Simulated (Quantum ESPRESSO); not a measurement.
# Near-edge structure at the Cl K edge of RbCl (Pm-3m), part 3 of 4

Aim: the near-edge shape at the Cl K edge of RbCl (Pm-3m), and what the core hole does to it.

Quantum ESPRESSO 7.5; X-ray absorption near-edge structure, plane-wave PAW LDA, one-electron final states by a Lanczos continued fraction.

So far. Step 8 (Spectrum with FCH, Cl atom 2): Main maxima below 24 eV (height): 3.2 eV (1.60), 4.8 eV (1.89), 15.3 eV (1.00), 16.2 eV (1.07), 18.4 eV (1.71) and 20.2 eV (1.11).  Step 8 (Spectrum with FCH, Cl atom 2): The hole costs E(hole) − E(ground) = 2818.85 eV, and the lowest empty level of the hole cell lies at 8.67 eV, which puts the zero at 2827.52 eV. One term is added: -17.80 eV, since the hole is spin-paired here and a spin-polarised one costs that much less in the free atom (computed apart).

### Step 9. Another broadening

The final state's lifetime shortens with energy, so measured features broaden above the edge; the saved Lanczos coefficients are redrawn with a width that grows.

The input, xspectra_plot.in:

```
&input_xspectra
   calculation='xanes_dipole', edge='K'
   prefix='x', outdir='tmp', xiabs=2, xe0=6.4791
   xonly_plot=.true., x_save_file='xanes.sav'
   xniter=3000, xcheck_conv=20, xerror=0.005
   xcoordcrys=.false., xepsilon(1)=1, xepsilon(2)=0, xepsilon(3)=0
/
&plot
   xnepoint=413, xemin=-10, xemax=45, terminator=.true., cut_occ_states=.true.
   gamma_mode='variable', gamma_energy(1)=4, gamma_energy(2)=25, gamma_value(1)=0.32, gamma_value(2)=2.5
/
&pseudos
   filecore='../Cl.wfc'
/
&cut_occ
   cut_desmooth=0.1, cut_stepl=0.05, cut_stepu=0.05, cut_ierror=1e-5
/
4 4 4 0 0 0
```

Run with:

```
> OMP_NUM_THREADS=1 xspectra.x -in xspectra_plot.in > xspectra_plot.out
```

Output:

```text
     [... banner and references ...]
Reading input_file
     -------------------------------------------------------------------------

     calculation: xanes_dipole

     xonly_plot: TRUE
        => only the spectrum plot

     main plot parameters:
        cut_occ_states: TRUE
        gamma_mode:  variable
        -> first, constant up to point ( 4.00, 0.32) [eV]
        -> then, linear up to point (25.00, 2.50) [eV]
        -> finally, constant up to xemax
        xemin [eV]: -10.00
        xemax [eV]:  45.00
        xnepoint:  413
[...]
xemin [eV]: -10.00
        xemax [eV]:  45.00
        xnepoint:  413
        energy-dependent broadening parameter:
         -> first, constant up to point ( 4.00, 0.32) [eV]
         -> then, linear up to point (25.00, 2.50) [eV]
         -> finally, constant up to xemax
        Core level energy [eV]:  -2822.
         (from electron binding energy of neutral atoms in X-ray data booklet)

     Cross-section successfully written in xanes.dat

     -------------------------------------------------------------------------
                                END JOB XSpectra
     -------------------------------------------------------------------------
[key lines of the parts left out:]
Fermi level [eV]:   4.2875
```

It took 1 s on 1 MPI rank of AMD EPYC 9R45, shared host; peak memory 0.05 GiB.

With a Lorentzian half width 0.32 eV up to 4 eV, rising linearly to 2.5 eV at 25 eV (counted from xe0, 2.2 eV below the zero used here), the maxima are 3.0 eV (1.61), 4.8 eV (1.78), 9.7 eV (0.76) and 18.2 eV (1.16).

### Step 10. Spectrum with FCH, other settings, Cl atom 2

This attempt departs from the first core-hole run: k mesh from sound to 1×1×1.

The input, xspectra.in:

```
&input_xspectra
   calculation='xanes_dipole', edge='K'
   prefix='x', outdir='tmp', xiabs=2, xe0=6.4791
   xonly_plot=.false., x_save_file='xanes.sav'
   xniter=3000, xcheck_conv=20, xerror=0.005
   xcoordcrys=.false., xepsilon(1)=1, xepsilon(2)=0, xepsilon(3)=0
/
&plot
   xnepoint=413, xemin=-10, xemax=45, terminator=.true., cut_occ_states=.true.
   xgamma=0.4
/
&pseudos
   filecore='../Cl.wfc'
/
&cut_occ
   cut_desmooth=0.1, cut_stepl=0.05, cut_stepu=0.05, cut_ierror=1e-5
/
1 1 1 0 0 0
```

Run with:

```
> OMP_NUM_THREADS=1 mpirun --oversubscribe --bind-to none -np 4 xspectra.x -in xspectra.in > xspectra.out
```

Output:

```text
     [... banner and references ...]
Reading input_file

     calculation: xanes_dipole

     xepsilon  [cartesian coordinates]:   1.000000   0.000000   0.000000

     xonly_plot: FALSE
        => complete calculation: Lanczos + spectrum plot

     filecore (core-wavefunction file): ../Cl.wfc

     main plot parameters:
        cut_occ_states: TRUE
        gamma_mode:  constant
        -> using xgamma [eV]:  0.40
        xemin [eV]: -10.00
        xemax [eV]:  45.00
        xnepoint:  413
        xe0 [eV]:   6.479100 (energy zero read in input file)

[...]
Results of STEP 1 successfully written in x_save_file
     x_save_file name:
     ->  xanes.sav
     x_save_file version:  2

     ... End STEP 1 ...

     ... Begin STEP 2 ...

     The spectrum is calculated using the following parameters:
        xe0 [eV]:    6.4791
        the occupied states are elimintate from the spectrum
        xemin [eV]: -10.00
        xemax [eV]:  45.00
        xnepoint:  413
        constant broadening parameter [eV]:    0.400
        Core level energy [eV]:  -2822.
         (from electron binding energy of neutral atoms in X-ray data booklet)

     Cross-section successfully written in xanes.dat

     ... End STEP 2 ...

                                END JOB XSpectra
```

It took 2.1 s on 4 MPI ranks; peak memory 0.15 GiB; 7.6 s of CPU time.

The run finished. A setting was moved off its sound value on purpose, so it serves as a test and not as the result.

The fault put into the input: the spectrum is summed over the zone centre alone.

Against the first run the r.m.s. difference is 137 %. Another feature, at 7.2 eV (8.03), becomes the highest below 16 eV; the one at 4.8 eV is gone.

| E (eV) | first run | this run |
| --- | --- | --- |
| -2.0 | 0.05 | 0.02 |
| -0.5 | 0.09 | 0.03 |
| 1.0 | 0.35 | 0.05 |
| 2.5 | 1.31 | 0.07 |
| 4.0 | 1.63 | 0.15 |
| 5.5 | 1.70 | 0.50 |
| 7.0 | 0.80 | 7.45 |
| 8.5 | 0.53 | 0.69 |
| 10.0 | 0.82 | 0.33 |
| 11.5 | 0.50 | 1.99 |
| 13.0 | 0.83 | 1.02 |
| 14.5 | 0.92 | 0.20 |
| 16.0 | 0.99 | 0.20 |
| 17.5 | 1.40 | 0.85 |
| 19.0 | 1.34 | 1.24 |
| 20.5 | 1.05 | 0.19 |
| 22.0 | 0.56 | 0.11 |
| 23.5 | 0.83 | 0.13 |
| 25.0 | 1.25 | 0.45 |
| 26.5 | 1.29 | 1.43 |
| 28.0 | 0.87 | 0.24 |
| 29.5 | 1.12 | 0.33 |
| 31.0 | 0.72 | 2.68 |

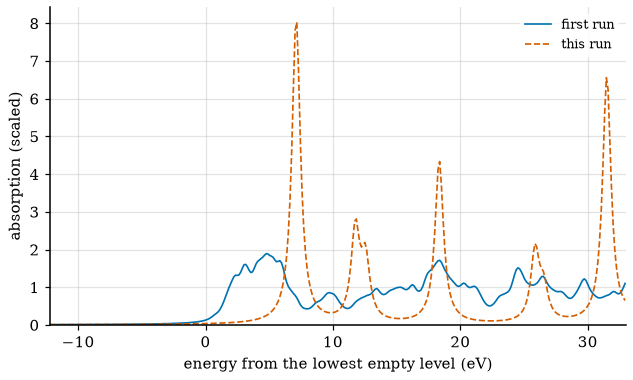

This run beside the first core-hole run.

### Step 11. Supercell with XCH, Cl atom 2

The holes are 6.5 Å apart. The excited electron is kept in the cell, where it fills the lowest empty states and screens the hole.

Changed against the first core-hole run: core hole to XCH.

The input, scf.in:

```
&control
   calculation='scf', prefix='x', pseudo_dir='../pp', outdir='tmp', tprnfor=.true.
/
&system
   ibrav=0, nat=8, ntyp=3, nbnd=40
   ecutwfc=51, ecutrho=290
   occupations='smearing', smearing='gaussian', degauss=0.003
/
&electrons
   conv_thr=8.0e-08, electron_maxstep=120
   mixing_beta=0.5
/
ATOMIC_SPECIES
Rb 1.0 Rb.lda-spn-kjpaw.UPF
Cl0 1.0 Cl.lda-nl-kjpaw-1sch.UPF
Cl 1.0 Cl.lda-nl-kjpaw.UPF
CELL_PARAMETERS angstrom
  3.74000000 3.74000000 3.74000000
  -3.74000000 3.74000000 -3.74000000
  -3.74000000 -3.74000000 3.74000000
ATOMIC_POSITIONS crystal
Rb   0.00000000 0.00000000 0.00000000
Rb   0.00000000 0.50000000 0.50000000
Rb   0.50000000 0.00000000 0.50000000
Rb   0.50000000 0.50000000 0.00000000
Cl0  0.50000000 0.00000000 0.00000000
Cl   0.50000000 0.50000000 0.50000000
Cl   0.00000000 0.00000000 0.50000000
Cl   0.00000000 0.50000000 0.00000000
K_POINTS automatic
4 4 4 0 0 0
```

Run with:

```
> OMP_NUM_THREADS=1 mpirun --oversubscribe --bind-to none -np 4 pw.x -nk 4 -in scf.in > scf.out
```

Output:

```text
     [... banner and references ...]
[banner, memory and clock lines left out]
using ibrav=0 with symmetry is DISCOURAGED, use correct ibrav instead

     G-vector sticks info

     bravais-lattice index     =            0
     lattice parameter (alat)  =      12.2414  a.u.
     unit-cell volume          =    1412.1193 (a.u.)^3
     number of atoms/cell      =            8
     number of atomic types    =            3
     number of electrons       =        65.00
     number of Kohn-Sham states=           40
     kinetic-energy cutoff     =      51.0000  Ry
     charge density cutoff     =     290.0000  Ry
     scf convergence threshold =      8.0E-08
     mixing beta               =       0.5000
     number of iterations used =            8  plain     mixing
     Exchange-correlation= SLA  PZ   NOGX NOGC
                           (   1   1   0   0   0   0   0)

     celldm(1)=  12.241400  celldm(2)=   0.000000  celldm(3)=   0.000000
     celldm(4)=   0.000000  celldm(5)=   0.000000  celldm(6)=   0.000000

     crystal axes: (cart. coord. in units of alat)
               a(1) = (   0.577350   0.577350   0.577350 )
               a(2) = (  -0.577350   0.577350  -0.577350 )
               a(3) = (  -0.577350  -0.577350   0.577350 )

     reciprocal axes: (cart. coord. in units 2 pi/alat)
               b(1) = ( -0.000000  0.866025  0.866025 )
               b(2) = ( -0.866025  0.866025  0.000000 )
               b(3) = ( -0.866025 -0.000000  0.866025 )

     PseudoPot. #1 for Rb:     Pseudo is Projector augmented-wave + core cor, Zval =  9.0

     PseudoPot. #2 for Cl:     Pseudo is Projector augmented-wave + core cor, Zval =  8.0

[...]
estimated scf accuracy    <       0.00000029 Ry

     iteration #  8     ecut=    51.00 Ry     beta= 0.50
     Davidson diagonalization with overlap
     ethr =  2.95E-10,  avg # of iterations =  2.5

     End of self-consistent calculation

          k =-0.0000 0.0000 0.0000 (  8685 PWs)   bands (ev):

   -20.2853 -20.1458 -20.1458 -20.1458 -14.2098  -8.4511  -8.2447  -8.2447
    -5.0922  -5.0922  -5.0922  -4.8337  -4.8337  -4.8337  -4.1504  -4.1504
    -4.1504  -4.0267  -3.8734  -3.8734  -1.2359  -1.2359  -1.2359   3.1405
     3.1405   3.1405   3.4975   3.4975   3.4975   4.0473   4.0473   4.0473
     8.6030   9.4970   9.4970   9.7333   9.7333   9.7333  10.3805  10.7207

     [... bands of 7 further k-points ...]

     the Fermi energy is     9.9620 ev

!    total energy              =   -1240.05319590 Ry
     total all-electron energy =    -27296.311665 Ry
     estimated scf accuracy    <          1.9E-09 Ry
     smearing contrib. (-TS)   =      -0.00020318 Ry
     internal energy E=F+TS    =   -1240.05299272 Ry

     The total energy is F=E-TS. E is the sum of the following terms:
     one-electron contribution =     -30.89524671 Ry
     hartree contribution      =      48.00240936 Ry
     xc contribution           =    -105.91414496 Ry
     ewald contribution        =    -273.86293796 Ry
     one-center paw contrib.   =    -877.38307245 Ry

     convergence has been achieved in   8 iterations

     Forces acting on atoms (cartesian axes, Ry/au):

     atom    1 type  1   force =     0.00000000   -0.00000000    0.00000000
     atom    2 type  1   force =     0.00000000    0.00000000    0.00000000
     atom    3 type  1   force =    -0.00000000    0.00000000    0.00000000
[...]
atom    7 type  3   force =     0.00000000    0.00000000   -0.00000000
     atom    8 type  3   force =    -0.00000000    0.00000000    0.00000000

     Total force =     0.000000     Total SCF correction =     0.000000

     XML data file, charge density, pseudopotentials, collected wavefunctions
```

Run time: 9.5 s. Hardware: 4 MPI ranks; peak memory 0.26 GiB; 37 s of CPU time.

Energy with the hole: -371385.240 eV, cores included.

### Step 12. Spectrum with XCH, Cl atom 2

Changed against the first core-hole run: core hole to XCH.

Edit xspectra.in of step 10 so:

```diff
@@ -2,3 +2,3 @@
    calculation='xanes_dipole', edge='K'
-   prefix='x', outdir='tmp', xiabs=2, xe0=6.4791
+   prefix='x', outdir='tmp', xiabs=2, xe0=6.3251
    xonly_plot=.false., x_save_file='xanes.sav'
@@ -17,2 +17,2 @@
 /
-1 1 1 0 0 0
+4 4 4 0 0 0
```

Run with:

```
> OMP_NUM_THREADS=1 mpirun --oversubscribe --bind-to none -np 4 xspectra.x -nk 4 -in xspectra.in > xspectra.out
```

Output:

```text
     [... banner and references ...]
Reading input_file

     calculation: xanes_dipole

     xepsilon  [cartesian coordinates]:   1.000000   0.000000   0.000000

     xonly_plot: FALSE
        => complete calculation: Lanczos + spectrum plot

     filecore (core-wavefunction file): ../Cl.wfc

     main plot parameters:
        cut_occ_states: TRUE
        gamma_mode:  constant
        -> using xgamma [eV]:  0.40
        xemin [eV]: -10.00
        xemax [eV]:  45.00
        xnepoint:  413
        xe0 [eV]:   6.325100 (energy zero read in input file)

[...]
Results of STEP 1 successfully written in x_save_file
     x_save_file name:
     ->  xanes.sav
     x_save_file version:  2

     ... End STEP 1 ...

     ... Begin STEP 2 ...

     The spectrum is calculated using the following parameters:
        xe0 [eV]:    6.3251
        the occupied states are elimintate from the spectrum
        xemin [eV]: -10.00
        xemax [eV]:  45.00
        xnepoint:  413
        constant broadening parameter [eV]:    0.400
        Core level energy [eV]:  -2822.
         (from electron binding energy of neutral atoms in X-ray data booklet)

     Cross-section successfully written in xanes.dat

     ... End STEP 2 ...

                                END JOB XSpectra
```

Run time: 24 s. Hardware: 4 MPI ranks; peak memory 0.19 GiB; 95 s of CPU time.

| E (eV) | first run | this run |
| --- | --- | --- |
| -2.0 | 0.05 | 0.05 |
| -1.0 | 0.07 | 0.07 |
| 0.0 | 0.13 | 0.13 |
| 1.0 | 0.35 | 0.36 |
| 2.0 | 1.11 | 1.10 |
| 3.0 | 1.58 | 1.55 |
| 4.0 | 1.63 | 1.67 |
| 5.0 | 1.85 | 1.94 |
| 6.0 | 1.61 | 1.60 |
| 7.0 | 0.80 | 0.82 |
| 8.0 | 0.43 | 0.42 |
| 9.0 | 0.65 | 0.64 |
| 10.0 | 0.82 | 0.89 |
| 11.0 | 0.45 | 0.49 |
| 12.0 | 0.67 | 0.65 |
| 13.0 | 0.83 | 0.80 |
| 14.0 | 0.81 | 0.81 |
| 15.0 | 0.98 | 0.98 |
| 16.0 | 0.99 | 0.94 |
| 17.0 | 0.99 | 0.98 |
| 18.0 | 1.59 | 1.53 |
| 19.0 | 1.34 | 1.34 |
| 20.0 | 1.04 | 1.07 |
| 21.0 | 1.02 | 1.06 |
| 22.0 | 0.56 | 0.55 |
| 23.0 | 0.73 | 0.75 |
| 24.0 | 1.04 | 1.00 |
| 25.0 | 1.25 | 1.28 |
| 26.0 | 1.11 | 1.12 |
| 27.0 | 1.02 | 1.04 |
| 28.0 | 0.87 | 0.87 |
| 29.0 | 0.81 | 0.84 |
| 30.0 | 1.08 | 1.09 |
| 31.0 | 0.72 | 0.75 |
| 32.0 | 0.89 | 0.86 |

The scaled spectrum changes by 3 % r.m.s. The highest intensity below 16 eV goes from 4.8 eV (1.89) to 4.9 eV (1.95).

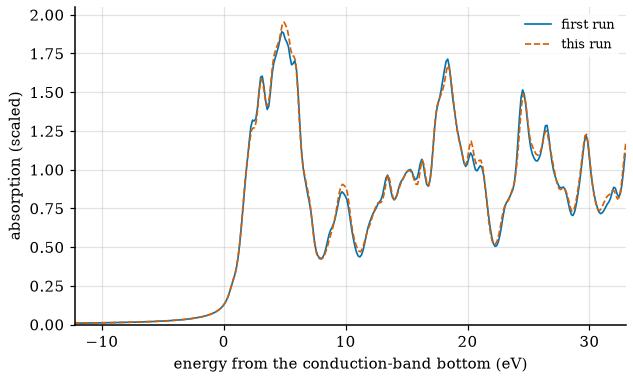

The effect of the change (core hole to XCH).

The photon energy of the zero moves by +0.98 eV.

### Step 13. Cell without a hole, the energy reference

The cell and mesh change for the next run, so it gets a reference energy of its own.

The input, scf.in:

```
&control
   calculation='scf', prefix='x', pseudo_dir='../pp', outdir='tmp', tprnfor=.true.
/
&system
   ibrav=0, nat=2, ntyp=2, nbnd=12
   ecutwfc=51, ecutrho=290
   occupations='fixed'
/
&electrons
   conv_thr=2.0e-08, electron_maxstep=120
   mixing_beta=0.5
/
ATOMIC_SPECIES
Rb 1.0 Rb.lda-spn-kjpaw.UPF
Cl 1.0 Cl.lda-nl-kjpaw.UPF
CELL_PARAMETERS angstrom
  3.74000000 0.00000000 0.00000000
  0.00000000 3.74000000 0.00000000
  0.00000000 0.00000000 3.74000000
ATOMIC_POSITIONS crystal
Rb   0.00000000 0.00000000 0.00000000
Cl   0.50000000 0.50000000 0.50000000
K_POINTS automatic
5 5 5 0 0 0
```

Run with:

```
> OMP_NUM_THREADS=1 mpirun --oversubscribe --bind-to none -np 4 pw.x -nk 4 -in scf.in > scf.out
```

Output:

```text
     [... banner and references ...]
[banner, memory and clock lines left out]
using ibrav=0 with symmetry is DISCOURAGED, use correct ibrav instead

     G-vector sticks info

     bravais-lattice index     =            0
     lattice parameter (alat)  =       7.0676  a.u.
     unit-cell volume          =     353.0298 (a.u.)^3
     number of atoms/cell      =            2
     number of atomic types    =            2
     number of electrons       =        16.00
[...]
xc contribution           =     -26.22799106 Ry
     ewald contribution        =     -66.48568393 Ry
     one-center paw contrib.   =    -221.70931888 Ry

     convergence has been achieved in   7 iterations

     Forces acting on atoms (cartesian axes, Ry/au):

     atom    1 type  1   force =     0.00000000    0.00000000    0.00000000
     atom    2 type  2   force =     0.00000000    0.00000000    0.00000000

     Total force =     0.000000     Total SCF correction =     0.000000

     XML data file, charge density, pseudopotentials, collected wavefunctions
[key lines of the parts left out:]
!    total energy              =    -309.62461735 Ry
```

Elapsed: 2.3 s, on 4 MPI ranks; peak memory 0.09 GiB; 8.3 s of CPU time.

### Step 14. Cell with FCH, Cl atom 2

A smaller cell brings the holes closer; here they are 3.7 Å apart.

Changed against the first core-hole run: supercell atoms from 8 to 2.

Edit scf.in of step 13 so:

```diff
@@ -7,2 +7,3 @@
    occupations='fixed'
+   tot_charge=1
 /
@@ -14,3 +15,3 @@
 Rb 1.0 Rb.lda-spn-kjpaw.UPF
-Cl 1.0 Cl.lda-nl-kjpaw.UPF
+Cl0 1.0 Cl.lda-nl-kjpaw-1sch.UPF
 CELL_PARAMETERS angstrom
@@ -21,3 +22,3 @@
 Rb   0.00000000 0.00000000 0.00000000
-Cl   0.50000000 0.50000000 0.50000000
+Cl0  0.50000000 0.50000000 0.50000000
 K_POINTS automatic
```

Output:

```text
     [... banner and references ...]
[banner, memory and clock lines left out]
using ibrav=0 with symmetry is DISCOURAGED, use correct ibrav instead

     G-vector sticks info

     bravais-lattice index     =            0
     lattice parameter (alat)  =       7.0676  a.u.
     unit-cell volume          =     353.0298 (a.u.)^3
     number of atoms/cell      =            2
     number of atomic types    =            2
     number of electrons       =        16.00
[...]
xc contribution           =     -26.60235987 Ry
     ewald contribution        =     -74.54987907 Ry
     one-center paw contrib.   =    -212.22620672 Ry

     convergence has been achieved in   7 iterations

     Forces acting on atoms (cartesian axes, Ry/au):

     atom    1 type  1   force =     0.00000000    0.00000000    0.00000000
     atom    2 type  2   force =     0.00000000    0.00000000    0.00000000

     Total force =     0.000000     Total SCF correction =     0.000000

     XML data file, charge density, pseudopotentials, collected wavefunctions
[key lines of the parts left out:]
!    total energy              =    -311.94026252 Ry
```

It took 2.3 s on 4 MPI ranks; peak memory 0.09 GiB; 8.3 s of CPU time.

(Part 3 of 4 ends here.)

[Banner, clock and machine lines of the logs are left out without a mark of their own.]

[Logs are printed without paths, hosts, clocks, repeated set-up lines and the standing remarks that a program may print on its own settings, such as how far it seeks lower states.]

[Hosts, paths, dates, database ids (printed as entryN), source tags and the programs' standing remarks are cut or masked in the printed files.]

[Lists of maxima count a maximum above −3 eV only where it reaches 4 % of the highest in the window and stands out from its surroundings by 2 % of it (1.5 % where it reaches 55 %); shoulders and weaker maxima are passed over, and of the rest the first, up to two pre-edge ones and the few strongest are named.]
